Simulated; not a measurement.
Lu2CCl2: geometry relaxation

- system: Lu2CCl2 (5 atoms in the cell)
- method: DFT PBE, scalar-relativistic, plane waves, PAW, no spin polarisation

The structure derives from a Materials Project entry.

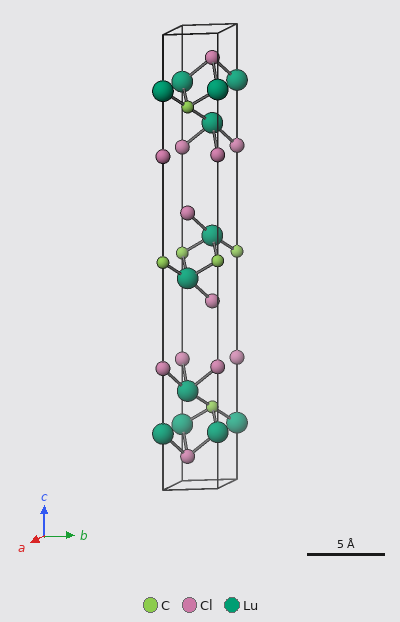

Fig. 1: The starting structure (ball-and-stick view of the cell 3 times as large as that of the calculation, set on its symmetry axes, seen slightly off an axis). An atom can appear more than once, as a periodic image.

## The input
```yaml
crystal:
  lattice:
    - [1.805479203, 1.042393902, 10.0431751841]
    - [-1.805479203, 1.042393902, 10.0431751841]
    - [0.0, -2.0847878096, 10.0431751835]
  atoms:
    - { symbol: C, position: [0.5, 0.5, 0.5] }
    - { symbol: Cl, position: [0.7326991999, 0.7326991999, 0.7326991999] }
    - { symbol: Cl, position: [0.2673008001, 0.2673008001, 0.2673008001] }
    - { symbol: Lu, position: [0.1236929473, 0.1236929473, 0.1236929473] }
    - { symbol: Lu, position: [0.8763070527, 0.8763070527, 0.8763070527] }
basis:
  ecutwfc: 420
kpoints:
  mp_grid: { grid: [9, 9, 9] }
hamiltonian:
  xc: pbe
scf:
  occupations: { method: gaussian, width: 0.02 }
output:
  forces: true
  stress: true
  eigenvalues: true
relax:
  adjacent_minimum: "off"
  f_tol: 0.005
  max_steps: 80
  cell: { stress_tol: 0.05 }
```

Hardware: 8 threads of Intel Xeon (Sapphire Rapids), 32 GiB of memory available, shared host.

Launch command:
```bash
dft run input.yaml --threads 8 --pin off --max-ram 14336MiB --backend cpu --events-out ev --progress --plain --runs-dir out
```

## The program's output
```
basis.fft_grid_basis auto: the FFT boxes are laid along the combinations [[1, 0, -1], [0, 1, -1], [0, 0, 1]] of the cell's own vectors, 3.611, 3.611 and 10.257 Å long. The dense box has 25×25×72 points. Along the cell's own vectors, as sized, it would have 72×72×72, 8.29 times as many. Of the 12 symmetry operations that the crystal satisfies within crystal.symmetry.tolerance (time reversal apart; of a slab, those that keep its plane) the dense box along the cell's own vectors carries 12, and the one as laid loses 8 of those. basis.fft_grid_basis: typed keeps the cell's own vectors: state it where this run's energies or levels are differenced outside the engine with another run's, or held beside a run that keeps those vectors.
Engine: dft, x86_64-unknown-linux-gnu
Pseudopotentials: kind: paw
Pseudopotential: C, paw, valence charge 4, recommended cutoff 420 eV (normal), C.paw
Pseudopotential: Cl, paw, valence charge 7, recommended cutoff 420 eV (normal), Cl.paw
Pseudopotential: Lu, paw, valence charge 25, recommended cutoff 420 eV (normal), Lu.paw
Functional definition: PBE
  parameter kappa = 0.804
  parameter beta = 0.06672455060314922
  exchange = pbe_x(kappa = kappa, mu = beta*pi^2/3)
  correlation = pbe_c(beta = beta)
Crystal: 5 atoms, lattice volume = 113.409 Å³
Basis set: ecut = 420 eV, 2181 PW (Γ), FFT grids on a1−a3, a2−a3, a3, exchange–correlation on 50×50×144 points (8 copies of the dense FFT grid, shifted against one another)
Bands: 41, of which v1, the nominal top of the filled ones, is band 34 counted from 1 (33 counted from 0)
Symmetry: 12 space group operations
Space group: R-3m (ITA 166), of the structure as read, at distance tolerance 4.8e-5 Å
k-points: 85 of 729
Non-local potential: C, projectors of the file, l = 0: 2, l = 1: 2, l = 2: 1
Non-local potential: Cl, projectors of the file, l = 0: 2, l = 1: 2, l = 2: 2
Non-local potential: Lu, projectors of the file, l = 0: 3, l = 1: 2, l = 2: 2, l = 3: 3
PAW form: soft (Blöchl's): semilocal exchange-correlation on the pseudo side does not see the compensation charge
PAW one-centre angular grid: C, 110 points (default); XC on 64 Gauss nodes
PAW one-centre angular grid: Cl, 110 points (default); XC on 64 Gauss nodes
PAW one-centre angular grid: Lu, 590 points (default); XC on 64 Gauss nodes
Initial density: superposition of atomic densities (neutral atoms: chi_scale 0, normalization atom), corrected by the library's trained network
Initial wavefunctions: pseudopotential atomic-orbital guess
Functional: x = pbe(κ = 0.804, μ = 0.2195149727645171), c = pbe(β = 0.06672455060314922)
SCF iter   1: F=—  HF=-31882.481491 eV  |F-HF|=—  |Δ(HF+E_count)|=         —  Δρ=2.85e-3  dr2=9.97e-3  ethr=1.77e-3  ⟨swp⟩=7.0  Hψ=16592  notcnv=0  defer=1
preconditioner: auto → Resta (q_TF=auto, 2.505 Å⁻¹)  ε∞=5.5  [insulator: Δε(μ)=1.037 eV  Ē_g=13.214 eV  σ=0.020 eV  W_gap=1.00  n_scr=38 (ndim 8)  ℏωp=27.9 eV  f_vac=0.193  D(μ)=0.00/eV (n_scr^D=0)  ε∞_Penn≈5.5]
SCF iter   2: F=—  HF=-31882.474350 eV  |F-HF|=—  |Δ(HF+E_count)|=   7.14e-3  Δρ=1.31e-3  dr2=1.10e-3  ethr=1.47e-5  ⟨swp⟩=3.2  Hψ=10215  notcnv=0  defer=191
SCF iter   3: F=—  HF=-31882.474021 eV  |F-HF|=—  |Δ(HF+E_count)|=   3.29e-4  Δρ=5.19e-4  dr2=2.49e-4  ethr=1.62e-6  ⟨swp⟩=2.1  Hψ=6054  notcnv=0  defer=191
SCF iter   4: F=—  HF=-31882.473976 eV  |F-HF|=—  |Δ(HF+E_count)|=   4.49e-5  Δρ=1.09e-4  dr2=2.45e-5  ethr=3.66e-7  ⟨swp⟩=2.2  Hψ=6189  notcnv=0  defer=191
SCF iter   5: F=—  HF=-31882.473987 eV  |F-HF|=—  |Δ(HF+E_count)|=   1.03e-5  Δρ=1.01e-4  dr2=1.26e-5  ethr=3.60e-8  ⟨swp⟩=3.1  Hψ=8370  notcnv=0  defer=191
SCF iter   6: F=—  HF=-31882.473977 eV  |F-HF|=—  |Δ(HF+E_count)|=   9.41e-6  Δρ=3.26e-5  dr2=2.60e-6  ethr=1.86e-8  ⟨swp⟩=3.0  Hψ=7958  notcnv=0  defer=191
SCF iter   7: F=—  HF=-31882.473978 eV  |F-HF|=—  |Δ(HF+E_count)|=   5.20e-7  Δρ=1.15e-5  dr2=2.08e-7  ethr=3.82e-9  ⟨swp⟩=2.1  Hψ=5891  notcnv=0  defer=191
SCF iter   8: F=-31882.473978 eV  HF=-31882.473978 eV  |F-HF|=6.10e-9  |Δ(HF+E_count)|=   3.68e-8  Δρ=4.28e-6  dr2=2.29e-8  ethr=1.47e-10  ⟨swp⟩=13.5  Hψ=23754  notcnv=0
SCF 1 converged in 8 iterations: F = -31882.473978 eV  dr2 = 2.29e-8
  greatest PAW one-centre occupation: 0.998 electrons in one spin orbital (limit 2), on the Lu atom at site 4 (counted from 0), in its partial waves of l = 0
relax step   1: F+E_penalty+E_count = -31882.47397792 eV  Δ(F+E_penalty+E_count) = +0.000e0 eV  max|allowed force component| = 3.817e-3 eV/Å  Δτ_max = 0.0000 Å  P = -0.013 GPa  Ω = 113.409 Å³  (8 SCF iters, dr2 threshold 1.00e-7 eV, accepted)
Initial density: handed on by an earlier stage of this run
Initial wavefunctions: pseudopotential atomic-orbital guess (no wavefunctions were taken with the density)
iter 1 solved again at ethr=8.92e-8 eV; its pass at ethr=3.10e-3 eV (dr2=6.06e-5 eV) is discarded
SCF iter   1: F=—  HF=-31882.473971 eV  |F-HF|=—  |Δ(HF+E_count)|=         —  Δρ=4.23e-6  dr2=2.22e-8  ethr=8.92e-8  ⟨swp⟩=5.6  Hψ=33246  notcnv=0
preconditioner: auto → Resta (q_TF=auto, 2.505 Å⁻¹)  ε∞=5.5  [insulator: Δε(μ)=1.005 eV  Ē_g=13.208 eV  σ=0.020 eV  W_gap=1.00  n_scr=38 (ndim 8)  ℏωp=27.9 eV  f_vac=0.192  D(μ)=0.00/eV (n_scr^D=0)  ε∞_Penn≈5.5]
SCF iter   2: F=—  HF=-31882.473978 eV  |F-HF|=—  |Δ(HF+E_count)|=   6.65e-6  Δρ=3.15e-6  dr2=1.38e-8  ethr=3.26e-11  ⟨swp⟩=4.2  Hψ=11285  notcnv=0
SCF iter   3: F=—  HF=-31882.473978 eV  |F-HF|=—  |Δ(HF+E_count)|=   5.84e-9  Δρ=1.72e-6  dr2=5.23e-9  ethr=2.03e-11  ⟨swp⟩=3.0  Hψ=8646  notcnv=0
SCF iter   4: F=—  HF=-31882.473978 eV  |F-HF|=—  |Δ(HF+E_count)|=  8.37e-10  Δρ=9.81e-7  dr2=1.31e-9  ethr=7.69e-12  ⟨swp⟩=3.4  Hψ=8019  notcnv=0
SCF iter   5: F=—  HF=-31882.473978 eV  |F-HF|=—  |Δ(HF+E_count)|=  1.78e-10  Δρ=5.26e-7  dr2=4.41e-10  ethr=1.92e-12  ⟨swp⟩=2.3  Hψ=6068  notcnv=0
SCF iter   6: F=—  HF=-31882.473978 eV  |F-HF|=—  |Δ(HF+E_count)|=  1.16e-10  Δρ=1.67e-7  dr2=7.44e-11  ethr=1.00e-12  ⟨swp⟩=2.0  Hψ=5127  notcnv=0
SCF iter   7: F=-31882.473978 eV  HF=-31882.473978 eV  |F-HF|=1.82e-11  |Δ(HF+E_count)|=  1.09e-11  Δρ=5.50e-8  dr2=5.30e-12  ethr=1.00e-12  ⟨swp⟩=6.9  Hψ=19065  notcnv=0
SCF 2 converged in 7 iterations: F = -31882.473978 eV  dr2 = 5.30e-12
relax step   2: F+E_penalty+E_count = -31882.47397793 eV  Δ(F+E_penalty+E_count) = -4.024e-9 eV  max|allowed force component| = 3.747e-3 eV/Å  Δτ_max = 0.0000 Å  P = -0.013 GPa  Ω = 113.409 Å³  stress off target by 1.84e-2 GPa  SCF on the basis re-selected at this cell (its energy is not comparable with the rows above)  (7 SCF iters)
```

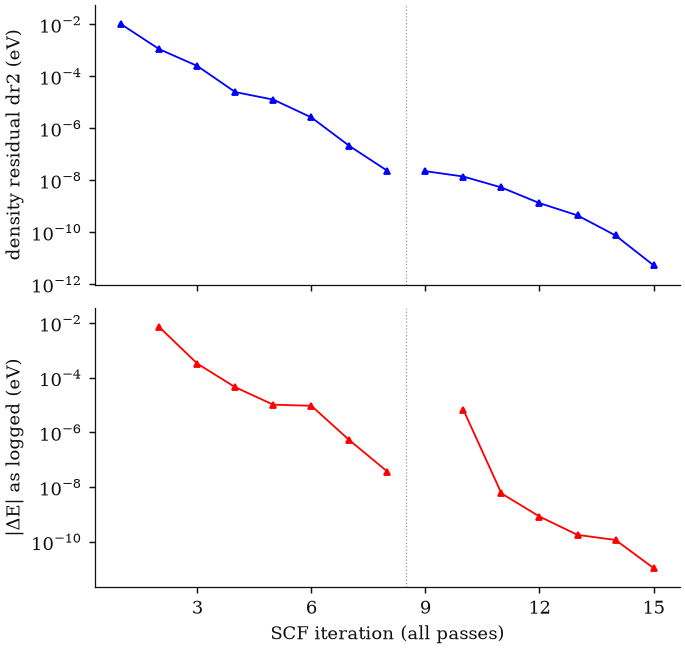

Fig. 2: Convergence of the self-consistent field: density residual dr2 and size of the energy change against the SCF iteration. The dotted lines part the SCF passes of the relaxation: geometry steps, rejected trials and re-solves on a re-selected basis. The passes take 8 and 7 iterations.

```
basis re-selected at this cell: Δ(F+E_penalty+E_count) = -4.024e-9 eV, ΔP = -0.000 GPa vs the last step (what re-selecting the basis moved, of the pressure what is left beyond the Pulay correction that the steps carried, after the strain that the cell walked since its last selection, with what the two solves' SCF thresholds leave and, on support functions, any second-order correction that the steps lacked; it is no measure of the basis error at this ecutwfc). This SCF's stress stands 1.84e-2 GPa from its target on what of the cell is left free (relax.cell.stress_tol is 5.00e-2 GPa) and its largest allowed force component is 3.75e-3 eV/Å (relax.f_tol is 5.00e-3 eV/Å): within both
SCF converged after 7 iterations
Free energy (F): -31882.473978 eV
Harris-Foulkes:  -31882.473978 eV  (|F-HF|=1.82e-11)
Internal energy: -31882.473978 eV  (E = F + TS)
E sigma→0 (E₀):  -31882.473978 eV
Fermi energy:    8.700997 eV
--- Per-component energies (eV) ---
  E_band       = -196.175800
  E_kinetic    = 1249.967247
  E_local      = -22387.253441  (includes V_loc(G=0)·N_el)
  E_nonlocal   = 1233.883593
  E_hartree    = 9912.149920
  E_xc         = -701.504406
  E_vxc        = -823.945687  (∫ρ·V_xc dr)
  E_paw        = -16164.676157  (= ΣΔE_a)
  E_vpaw       = 706.872329  (= ΣTr[D̂ρ^β])
  E_aug_tail   = 0.000250  (compensation charges beyond the density's cutoff)
  E_ewald      = -5025.040984
  E_smearing   = -0.000000  (= −TS)
  E_closure    = -0.000000  (closes the sum)
  Σ components = -31882.473978   (vs F -31882.473978, Δ=0.00e0)
--- Forces (eV/Å), atoms counted from 1 ---
  atom   1  C      0.00000000    -0.00000000     0.00000000
  atom   2  Cl     0.00000000    -0.00000000     0.00108510
  atom   3  Cl     0.00000000     0.00000000    -0.00108510
  atom   4  Lu     0.00000000    -0.00000000     0.00374711
  atom   5  Lu     0.00000000     0.00000000    -0.00374711
  max |Σ_I F_I| component: 3.29e-32 eV/Å
--- Stress (GPa, compression-positive) ---
       -0.018375       0.000000       0.000000
        0.000000      -0.018375      -0.000000
        0.000000      -0.000000      -0.002088
  P = ⅓ Tr σ = -0.0129 GPa (-0.129 kbar)
--- Band table (eV; the first three rows and the last of 85) ---
  k-point 0: bands = ["-46.6126", "-46.5874", "-17.5909", "-17.2437", "-17.2289", "-17.2289", "-17.1716", "-17.1716", "-7.3997", "-7.3340", "-0.6173", "3.5047", "3.8765", "4.4865", "4.4865", "4.5276", "4.5276", "4.5337", "4.5944", "4.6331", "4.6331", "4.6342", "4.6822", "4.6822", "4.6982", "4.7024", "4.9824", "5.3390", "5.3390", "5.5531", "5.5531", "7.2184", "8.1987", "8.1987", "11.4442", "11.4442", "11.7242", "12.2341", "12.3628", "13.5391", "13.5391"]
  k-point 1: bands = ["-46.6106", "-46.5867", "-17.5774", "-17.2997", "-17.2415", "-17.2141", "-17.2015", "-17.1750", "-7.3502", "-7.2941", "-0.5186", "3.6289", "3.8643", "4.4503", "4.4598", "4.4908", "4.5261", "4.5597", "4.5989", "4.6303", "4.6378", "4.6417", "4.6784", "4.6798", "4.6846", "4.6923", "4.8691", "5.2758", "5.2907", "5.3320", "5.5083", "7.2571", "7.8168", "8.1408", "10.9845", "11.6998", "11.8020", "12.7138", "13.0279", "13.2123", "13.5449"]
  k-point 2: bands = ["-46.6053", "-46.5852", "-17.5467", "-17.3986", "-17.2835", "-17.2710", "-17.2066", "-17.1856", "-7.2267", "-7.1923", "-0.2639", "3.7968", "3.9912", "4.1924", "4.2608", "4.4986", "4.5210", "4.5757", "4.6111", "4.6269", "4.6460", "4.6506", "4.6678", "4.6710", "4.6739", "4.6826", "4.7306", "4.8806", "5.0196", "5.2836", "5.3912", "7.2365", "7.3135", "8.0635", "10.2241", "12.0614", "12.3832", "13.0443", "13.1559", "13.8385", "14.1356"]
  k-point 84: bands = ["-46.6106", "-46.5867", "-17.5774", "-17.2997", "-17.2415", "-17.2141", "-17.2015", "-17.1750", "-7.3265", "-7.3181", "-0.5136", "3.4440", "4.0505", "4.4513", "4.4558", "4.4903", "4.5268", "4.5599", "4.5989", "4.6303", "4.6381", "4.6396", "4.6786", "4.6798", "4.6846", "4.6923", "4.9373", "5.2693", "5.2932", "5.3285", "5.5121", "7.1179", "7.8499", "8.1395", "10.9790", "11.6996", "11.9029", "12.7647", "13.0764", "13.1319", "13.5800"]
--- Relaxed structure (1 steps of the walk, 1 accepted, 1 SCFs on fresh bases) ---
  F+E_penalty+E_count = -31882.47397793 eV   max|allowed force component| = 3.747e-3 eV/Å   (the final SCF, on the basis selected at the relaxed cell)
  cell:  # Å, volume = 113.4088 Å³
    - [1.805479202998567, 1.0423939019706887, 10.043175184096873]
    - [-1.805479202998567, 1.0423939019706887, 10.043175184096873]
    - [0.0, -2.084787809631793, 10.043175183506257]
  atoms:
    - { symbol: C, position: [0.5, 0.5, 0.4999999999999999] }
    - { symbol: Cl, position: [0.7326991999, 0.7326991999, 0.7326991998999999] }
    - { symbol: Cl, position: [0.2673008001, 0.2673008001, 0.2673008000999999] }
    - { symbol: Lu, position: [0.12369294730000001, 0.12369294730000001, 0.12369294729999997] }
    - { symbol: Lu, position: [0.8763070527, 0.8763070527, 0.8763070526999999] }
```

## Trajectory as extended XYZ (Å, eV, eV/Å), 2 frames, from step=1 to step=2
```
5
Lattice="1.8055 1.0424 10.0432 -1.8055 1.0424 10.0432 0.0000 -2.0848 10.0432" Properties=species:S:1:pos:R:3:forces:R:3 step=1 energy=-31882.47398 pressure_GPa=-0.01
C     0.0000    0.0000   15.0648    0.0000   0.0000   0.0000
Cl    0.0000    0.0000   22.0759    0.0000   0.0000   0.0011
Cl    0.0000    0.0000    8.0536    0.0000   0.0000  -0.0011
Lu    0.0000    0.0000    3.7268    0.0000   0.0000   0.0038
Lu    0.0000    0.0000   26.4027    0.0000   0.0000  -0.0038
5
Lattice="1.8055 1.0424 10.0432 -1.8055 1.0424 10.0432 0.0000 -2.0848 10.0432" Properties=species:S:1:pos:R:3:forces:R:3 step=2 energy=-31882.47398 pressure_GPa=-0.01
C     0.0000    0.0000   15.0648    0.0000   0.0000   0.0000
Cl    0.0000    0.0000   22.0759    0.0000   0.0000   0.0011
Cl    0.0000    0.0000    8.0536    0.0000   0.0000  -0.0011
Lu    0.0000    0.0000    3.7268    0.0000   0.0000   0.0037
Lu    0.0000    0.0000   26.4027    0.0000   0.0000  -0.0037
```

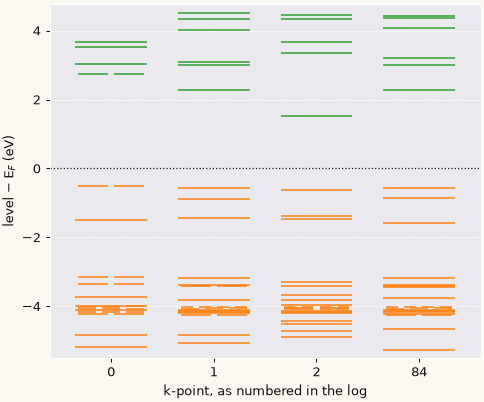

Fig. 3: Kohn–Sham levels near the Fermi level (dotted) at the few k-points that the log prints; levels within 0.02 eV of each other stand side by side. Among these points the highest filled and lowest empty levels are 2.03 eV apart; the gap on the full mesh, 1.00 eV, has an edge at a point that isn't printed.

## Results in brief

```csv
quantity,value
outcome,converged
space group (tolerance 0.01 Å),R-3m (166)
electrons treated,68
free energy,−31882.4740 eV
Fermi energy,8.701 eV
gap on the k-point mesh,1.00 eV
pressure,−0.01 GPa
final volume,113.41 Å³
largest force (length of the vector) at the end,0.004 eV/Å
final cell,"a = 10.257 Å, b = 10.257 Å, c = 10.257 Å, α = 20.28°, β = 20.28°, γ = 20.28°"
wall time,5.3 s (CPU time 39 s)
peak memory,0.81 GiB
```
